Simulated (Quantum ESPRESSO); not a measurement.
# Te2Pt (Moncheite): phonons by level of theory

Wanted: the same phonon run on Te2Pt (Moncheite) at several levels.

Calculated with Quantum ESPRESSO 7.5; DFT LDA, scalar-relativistic, plane waves, GBRV ultrasoft pseudopotentials.

**Measured values to reproduce.**

For PtTe2, trigonal 1T (small single crystal), “Transport properties of semimetallic transition metal dichalcogenides” (2018, arxiv:1807.08227) gives, by single-crystal X-ray diffraction: lattice constant a 4.0257 Å [measurement temperature not stated]; lattice constant c 5.2235 Å [measurement temperature not stated].

“Lorentz-violating type-II Dirac fermions in transition metal dichalcogenide PtTe2” (2017, pmc:5557853) reports for PtTe2, 1T CdI2-type trigonal, by Raman spectroscopy (self-flux grown single crystal): Raman mode (Eg) about 110 cm⁻¹ [measurement temperature not stated]; Raman mode (A1g) about 157 cm⁻¹ [measurement temperature not stated].

The database entry behind the starting cell differs from later determinations by our own check (about 0.4 % short, ideal inner coordinate), so it need not match the best structure at ambient conditions.

### Step 1. Set-up

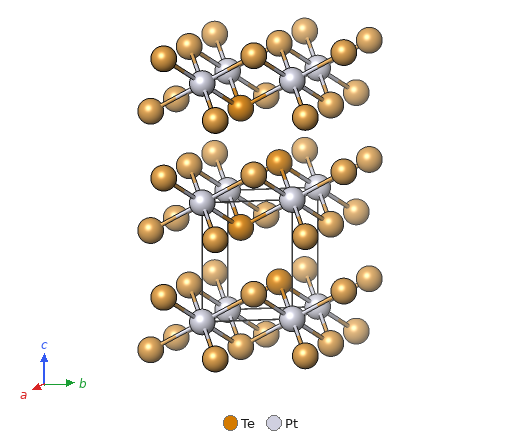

Start, viewed slightly off an axis; tellurium orange, platinum light grey. 1×1×2 cells are drawn. Some periodic images of atoms are drawn too.

### Step 2. A first look

A cheap run with smearing and empty bands tells whether the crystal has a gap, which decides between fixed occupations and smearing later on.

Input file probe.in:

```
&CONTROL
  calculation = 'scf'
  prefix      = 'x'
  outdir      = './tmp'
  pseudo_dir  = './pseudo'
  tprnfor     = .true.
  tstress     = .true.
  verbosity   = 'high'
/
&SYSTEM
  ibrav       = 4
  celldm(1)   = 7.57780176
  celldm(3)   = 1.29700748
  nat         = 3
  ntyp        = 2
  ecutwfc     = 40.0
  ecutrho     = 240.0
  occupations = 'smearing'
  smearing    = 'gaussian'
  degauss     = 0.01
/
&ELECTRONS
  conv_thr         = 1.0d-07
  mixing_beta      = 0.7
  electron_maxstep = 100
/
ATOMIC_SPECIES
 Te    127.6000  Te.upf
 Pt    195.0840  Pt.upf
ATOMIC_POSITIONS crystal
 Te     0.333333333   0.666666667   0.250000000
 Te     0.666666667   0.333333333   0.750000000
 Pt     0.000000000   0.000000000   0.000000000
K_POINTS automatic
 6 6 4 0 0 0
```

Launch:

```sh
$ OMP_NUM_THREADS=1 mpirun -n 4 pw.x -nk 4 -in probe.in > probe.out
```

Output:

```text
[banners, grids, parts of the stress and lines that vanish by symmetry left out]
Program PWSCF v.7.5
     bravais-lattice index     =            4
     lattice parameter (alat)  =       7.5778  a.u.
[...]
kinetic-energy cutoff     =      40.0000  Ry
     charge density cutoff     =     240.0000  Ry
     scf convergence threshold =      1.0E-07
[...]
Exchange-correlation=  SLA  PZ   NOGX NOGC
                           (   1   1   0   0   0   0   0)
[...]
12 Sym. Ops., with inversion, found
[...]
(     0          1          0      )
                  (     0          0          1      )
[...]
(  0.0000000  1.0000000  0.0000000 )
                  (  0.0000000  0.0000000  1.0000000 )
[...]
(    -1         -1          0      )
                  (     0          0         -1      )
[...]
(    -1          0          0      )
                  (     0          0          1      )
[...]
( -0.8660254 -0.5000000  0.0000000 )
                  (  0.0000000  0.0000000  1.0000000 )
[...]
number of k points=    24  Gaussian smearing, width (Ry)=  0.0100
[...]
End of self-consistent calculation
[...]
the Fermi energy is    11.0658 ev
!    total energy              =    -263.96384016 Ry
[...]
convergence has been achieved in   9 iterations
[...]
atom    1 type  1   force =    -0.00000000   -0.00000000    0.03373220
     atom    2 type  1   force =     0.00000000    0.00000000   -0.03373220
     atom    3 type  2   force =     0.00000000   -0.00000000    0.00000000
[...]
Total force =     0.047705     Total SCF correction =     0.000216
[...]
total   stress  (Ry/bohr**3)                   (kbar)     P=       31.05
[...]
XML data file, charge density, pseudopotentials, collected wavefunctions

   JOB DONE.
```

The job ended after 3.9 s (4 MPI ranks of Arm Neoverse V2, shared host).

Read from the output:

```yaml
volume_per_atom: 24.14 Å³
pressure: 3.105 GPa
gap_on_the_k_mesh: 0 eV
```

No gap opens on this mesh, so smearing is kept; the start stands at 3.1 GPa.

### Step 3. Relaxing the cell and atoms

The relaxation runs at a cutoff a fifth above that of the response, since stress converges more slowly with the basis than frequencies do. Forces and stress are brought to rest with tight thresholds.

Input file relax.in:

```
&CONTROL
  calculation   = 'vc-relax'
  prefix        = 'x'
  outdir        = './tmp'
  pseudo_dir    = './pseudo'
  tprnfor       = .true.
  tstress       = .true.
  forc_conv_thr = 2.0d-05
  etot_conv_thr = 1.0d-07
  nstep         = 40
/
&SYSTEM
  ibrav       = 4
  celldm(1)   = 7.57780176
  celldm(3)   = 1.29700748
  nat         = 3
  ntyp        = 2
  ecutwfc     = 48
  ecutrho     = 288.0
  occupations = 'smearing'
  smearing    = 'mv'
  degauss     = 0.02
/
&ELECTRONS
  conv_thr         = 1.0d-11
  mixing_beta      = 0.7
  electron_maxstep = 100
/
&IONS
/
&CELL
  press_conv_thr = 0.2
/
ATOMIC_SPECIES
 Te    127.6000  Te.upf
 Pt    195.0840  Pt.upf
ATOMIC_POSITIONS crystal
 Te     0.333333333   0.666666667   0.250000000
 Te     0.666666667   0.333333333   0.750000000
 Pt     0.000000000   0.000000000   0.000000000
K_POINTS automatic
 12 12 8 0 0 0
```

Launch:

```sh
$ OMP_NUM_THREADS=1 mpirun -n 4 pw.x -nk 4 -in relax.in > relax.out
```

Output:

```text
[banners, grids, parts of the stress and lines that vanish by symmetry left out]
[banner, memory and clock lines left out]
Program PWSCF v.7.5

[...]
kinetic-energy cutoff     =      48.0000  Ry
     charge density cutoff     =     288.0000  Ry
     scf convergence threshold =      1.0E-11
[...]
energy convergence thresh.=      1.0E-07
     force convergence thresh. =      2.0E-05
     press convergence thresh. =      2.0E-01
     Exchange-correlation=  SLA  PZ   NOGX NOGC
                           (   1   1   0   0   0   0   0)
[...]
12 Sym. Ops., with inversion, found
[...]
number of k points=   131  Marzari-Vanderbilt smearing, width (Ry)=  0.0200
[...]
End of self-consistent calculation
[...]
the Fermi energy is    11.0695 ev
!    total energy              =    -263.96526159 Ry
[...]
convergence has been achieved in  13 iterations
[...]
atom    1 type  1   force =     0.00000000    0.00000000    0.03262162
     atom    2 type  1   force =     0.00000000    0.00000000   -0.03262162
     atom    3 type  2   force =     0.00000000    0.00000000    0.00000000
     Total force =     0.046134     Total SCF correction =     0.000004
[...]
total   stress  (Ry/bohr**3)                   (kbar)     P=       32.69
[...]
number of bfgs steps    =   0
[...]
CELL_PARAMETERS (alat=  7.57780176)
[...]
ATOMIC_POSITIONS (crystal)
Te               0.3333333330        0.6666666670        0.2533190961
Te               0.6666666670        0.3333333330        0.7466809039
Pt               0.0000000000        0.0000000000        0.0000000000
[...]
New effective cutoffs (rho, wfc):  285.04   47.59
[...]
End of self-consistent calculation
[...]
the Fermi energy is    10.7363 ev
!    total energy              =    -263.96787443 Ry
[...]
convergence has been achieved in   8 iterations
[...]
atom    1 type  1   force =     0.00000000    0.00000000    0.01660014
     atom    2 type  1   force =    -0.00000000   -0.00000000   -0.01660014
     atom    3 type  2   force =    -0.00000000    0.00000000    0.00000000
     Total force =     0.023476     Total SCF correction =     0.000004
[...]
total   stress  (Ry/bohr**3)                   (kbar)     P=        2.59
[...]
number of bfgs steps    =   1
[...]
CELL_PARAMETERS (alat=  7.57780176)
[...]
ATOMIC_POSITIONS (crystal)
Te               0.3333333330        0.6666666670        0.2561132502
[...]
New effective cutoffs (rho, wfc):  284.74   47.57
[...]
End of self-consistent calculation
[...]
the Fermi energy is    10.6476 ev
!    total energy              =    -263.96854574 Ry
[...]
convergence has been achieved in   8 iterations
[...]
atom    1 type  1   force =     0.00000000    0.00000000    0.00872410
     atom    2 type  1   force =    -0.00000000   -0.00000000   -0.00872410
     atom    3 type  2   force =    -0.00000000    0.00000000    0.00000000
     Total force =     0.012338     Total SCF correction =     0.000001
[...]
total   stress  (Ry/bohr**3)                   (kbar)     P=       -8.81
[...]
number of bfgs steps    =   2
[...]
CELL_PARAMETERS (alat=  7.57780176)
[...]
ATOMIC_POSITIONS (crystal)
[...]
New effective cutoffs (rho, wfc):  286.01   47.80
[...]
Total force =     0.001246     Total SCF correction =     0.000001
[...]
total   stress  (Ry/bohr**3)                   (kbar)     P=        1.68
[...]
number of bfgs steps    =   9
[...]
the Fermi energy is    11.1671 ev
!    total energy              =    -263.97012793 Ry
[...]
convergence has been achieved in   7 iterations
[...]
Total force =     0.000339     Total SCF correction =     0.000002
[...]
total   stress  (Ry/bohr**3)                   (kbar)     P=        0.34
[...]
number of bfgs steps    =  10
[...]
the Fermi energy is    11.1633 ev
!    total energy              =    -263.97012902 Ry
[...]
convergence has been achieved in   6 iterations
[...]
Total force =     0.000027     Total SCF correction =     0.000001
[...]
total   stress  (Ry/bohr**3)                   (kbar)     P=        0.01
[...]
number of bfgs steps    =  11
[...]
New effective cutoffs (rho, wfc):  301.14   50.38
[...]
the Fermi energy is    11.1632 ev
!    total energy              =    -263.97012821 Ry
[...]
convergence has been achieved in   6 iterations
[...]
atom    2 type  1   force =    -0.00000000    0.00000000   -0.00000004
     atom    3 type  2   force =    -0.00000000    0.00000000    0.00000000
     Total force =     0.000000     Total SCF correction =     0.000000
[...]
total   stress  (Ry/bohr**3)                   (kbar)     P=       -0.00
[...]
number of bfgs steps    =  12
[...]
resetting bfgs history
[...]
CELL_PARAMETERS (alat=  7.57780176)
[...]
ATOMIC_POSITIONS (crystal)
[...]
New effective cutoffs (rho, wfc):  301.16   50.39
[...]
End of self-consistent calculation
[...]
the Fermi energy is    11.1632 ev
!    total energy              =    -263.97012902 Ry
[...]
convergence has been achieved in   6 iterations
[...]
atom    1 type  1   force =    -0.00000000   -0.00000000    0.00001364
     atom    2 type  1   force =    -0.00000000   -0.00000000   -0.00001364
     atom    3 type  2   force =     0.00000000    0.00000000    0.00000000
     Total force =     0.000019     Total SCF correction =     0.000000
[...]
total   stress  (Ry/bohr**3)                   (kbar)     P=        0.00
[...]
bfgs converged in  14 scf cycles and  12 bfgs steps
[...]
End of BFGS Geometry Optimization
     Final enthalpy           =    -263.9701290198 Ry
     File ./tmp/x.bfgs deleted, as requested
[...]
CELL_PARAMETERS (alat=  7.57780176)
[...]
ATOMIC_POSITIONS (crystal)
[...]
Te               0.6666666670        0.3333333330        0.7337173662
Pt              -0.0000000000       -0.0000000000        0.0000000000
[...]
Final scf calculation at the relaxed structure.
[...]
kinetic-energy cutoff     =      48.0000  Ry
     charge density cutoff     =     288.0000  Ry
     scf convergence threshold =      1.0E-13
[...]
press convergence thresh. =      2.0E-01
     Exchange-correlation=  SLA  PZ   NOGX NOGC
                           (   1   1   0   0   0   0   0)
[...]
12 Sym. Ops., with inversion, found
[...]
number of k points=   131  Marzari-Vanderbilt smearing, width (Ry)=  0.0200
[...]
End of self-consistent calculation
[...]
the Fermi energy is    11.1632 ev
!    total energy              =    -263.97011179 Ry
[...]
convergence has been achieved in  14 iterations
[...]
atom    1 type  1   force =     0.00000000    0.00000000    0.00001555
     atom    2 type  1   force =    -0.00000000    0.00000000   -0.00001555
     atom    3 type  2   force =     0.00000000    0.00000000    0.00000000
     Total force =     0.000022     Total SCF correction =     0.000000
[...]
total   stress  (Ry/bohr**3)                   (kbar)     P=       -0.05
[...]
XML data file, charge density, pseudopotentials, collected wavefunctions
```

Elapsed: 5.2 min, on 4 MPI ranks; 21 min of CPU time.

The steps of the relaxation:

```tsv
step	energy less that of the first step (eV)	largest force (eV/Å)	pressure (GPa)	volume (Å³)
1	0.0000	0.8387	3.27	72.43
2	-0.0356	0.4268	0.26	73.64
3	-0.0447	0.2243	-0.88	73.90
4	-0.0519	0.0745	-1.33	73.64
5	-0.0599	0.0754	-1.16	72.71
6	-0.0631	0.0895	-0.48	71.93
7	-0.0644	0.0391	0.06	71.56
8	-0.0651	0.0051	0.30	71.43
9	-0.0658	0.0303	0.33	71.38
10	-0.0661	0.0226	0.17	71.41
11	-0.0662	0.0062	0.03	71.45
12	-0.0662	0.0005	0.00	71.46
13	-0.0662	0.0000	0.00	71.46
14	-0.0662	0.0004	0.00	71.46
15	-0.0660	0.0004	-0.01	71.46
```

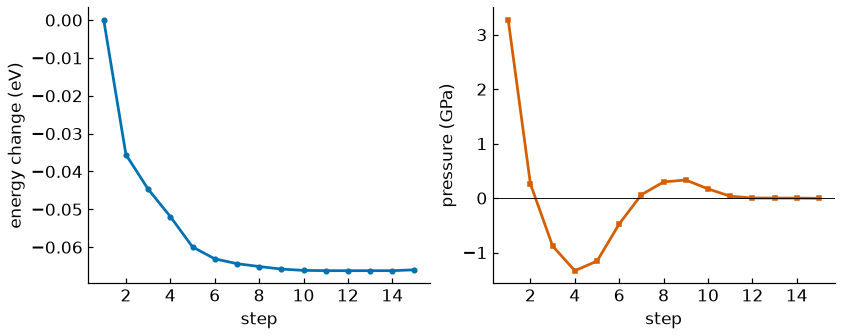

Energy and pressure along the relaxation.

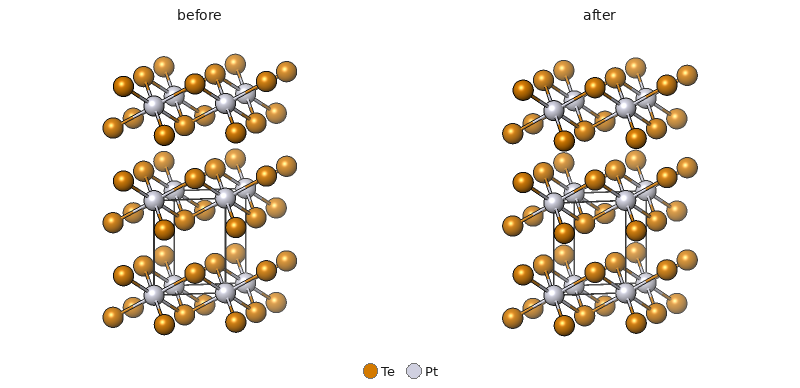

The structure before and after the relaxation, drawn at the same scale.

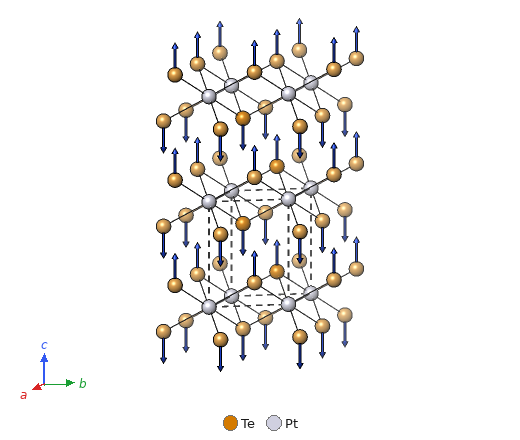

Displacements in the relaxation, exaggerated, measured against the changing cell; the longest in the cell stands for 0.08 Å. 1×1×2 cells are drawn. Some periodic images of atoms are drawn too.

```tsv
conventional cell, symmetrised	before	after	change
a (Å)	4.010	4.033	+0.6 %
b (Å)	4.010	4.033	+0.6 %
c (Å)	5.201	5.074	-2.4 %
volume (Å³/atom)	24.14	23.82	-1.3 %
```

The atoms that moved most (Å, as changes of fractional coordinates times the final cell):

```tsv
atom	dx	dy	dz	length
Te2	0.000	0.000	-0.083	0.083
Te1	0.000	0.000	0.083	0.083
```

Final coordinates:

```cif
data_structure
_symmetry_space_group_name_H-M 'P 1'
_symmetry_Int_Tables_number 1
_cell_length_a 4.0328
_cell_length_b 4.0328
_cell_length_c 5.0739
_cell_angle_alpha 90.000
_cell_angle_beta 90.000
_cell_angle_gamma 120.000
_cell_volume 71.46
loop_
_atom_site_label
_atom_site_type_symbol
_atom_site_fract_x
_atom_site_fract_y
_atom_site_fract_z
_atom_site_occupancy
Te1 Te 0.33333 0.66667 0.26628 1
Te2 Te 0.66667 0.33333 0.73372 1
Pt3 Pt 0.00000 0.00000 0.00000 1
```

The last row of the table of steps is pw.x's closing run on a basis chosen anew for the final cell, so its energy can jump.

Read from the output:

| Item | Value |
| --- | --- |
| volume per atom | 23.82 Å³ |
| pressure | -0.005 GPa |

The volume changes by -1.3 % from the cell with which this run began.

### Step 4. Self-consistent run for the response

The response is built on this ground state, so it is converged far tighter than an energy would need. Smearing stays on, as the first look found no gap above 0.3 eV.

Input file scf.in:

```
&CONTROL
  calculation = 'scf'
  prefix      = 'x'
  outdir      = './tmp'
  pseudo_dir  = './pseudo'
  tprnfor     = .true.
  tstress     = .true.
/
&SYSTEM
  ibrav       = 4
  celldm(1)   = 7.62089643
  celldm(3)   = 1.25816731
  nat         = 3
  ntyp        = 2
  ecutwfc     = 40.0
  ecutrho     = 240.0
  occupations = 'smearing'
  smearing    = 'mv'
  degauss     = 0.02
/
&ELECTRONS
  conv_thr         = 1.0d-12
  mixing_beta      = 0.7
  electron_maxstep = 100
/
ATOMIC_SPECIES
 Te    127.6000  Te.upf
 Pt    195.0840  Pt.upf
ATOMIC_POSITIONS crystal
 Te     0.333333333   0.666666667   0.266282634
 Te     0.666666667   0.333333333   0.733717366
 Pt     0.000000000   0.000000000   0.000000000
K_POINTS automatic
 12 12 8 0 0 0
```

Launch:

```sh
$ OMP_NUM_THREADS=1 mpirun -n 4 pw.x -nk 4 -in scf.in > scf.out
```

Output:

```text
[banners, grids, parts of the stress and lines that vanish by symmetry left out]
[banner, memory and clock lines left out]
Program PWSCF v.7.5

[...]
kinetic-energy cutoff     =      40.0000  Ry
     charge density cutoff     =     240.0000  Ry
     scf convergence threshold =      1.0E-12
[...]
Exchange-correlation=  SLA  PZ   NOGX NOGC
                           (   1   1   0   0   0   0   0)
[...]
12 Sym. Ops., with inversion, found
[...]
number of k points=   131  Marzari-Vanderbilt smearing, width (Ry)=  0.0200
[...]
End of self-consistent calculation
[...]
the Fermi energy is    11.1632 ev
!    total energy              =    -263.96870616 Ry
[...]
convergence has been achieved in  15 iterations
[...]
atom    1 type  1   force =     0.00000000    0.00000000    0.00009176
     atom    2 type  1   force =     0.00000000    0.00000000   -0.00009176
     atom    3 type  2   force =     0.00000000   -0.00000000    0.00000000
     Total force =     0.000130     Total SCF correction =     0.000000
[...]
total   stress  (Ry/bohr**3)                   (kbar)     P=       -1.61
[...]
XML data file, charge density, pseudopotentials, collected wavefunctions
```

The job ended after 22 s (4 MPI ranks; 87 s of CPU time).

Read from the output:

```yaml
pressure: -0.161 GPa
```

The cell stands at -0.16 GPa, close enough for phonons.

(Continued in part 2 of 4.)

[Host names and launcher messages were left out of these logs when they were recorded.]

[Logs are printed without paths, hosts, clocks, repeated set-up lines and the standing remarks that a program may print on its own settings, such as how far it seeks lower states.]

[Hosts, paths, dates, database ids (printed as entryN), source tags and the programs' standing remarks are cut or masked in the printed files.]
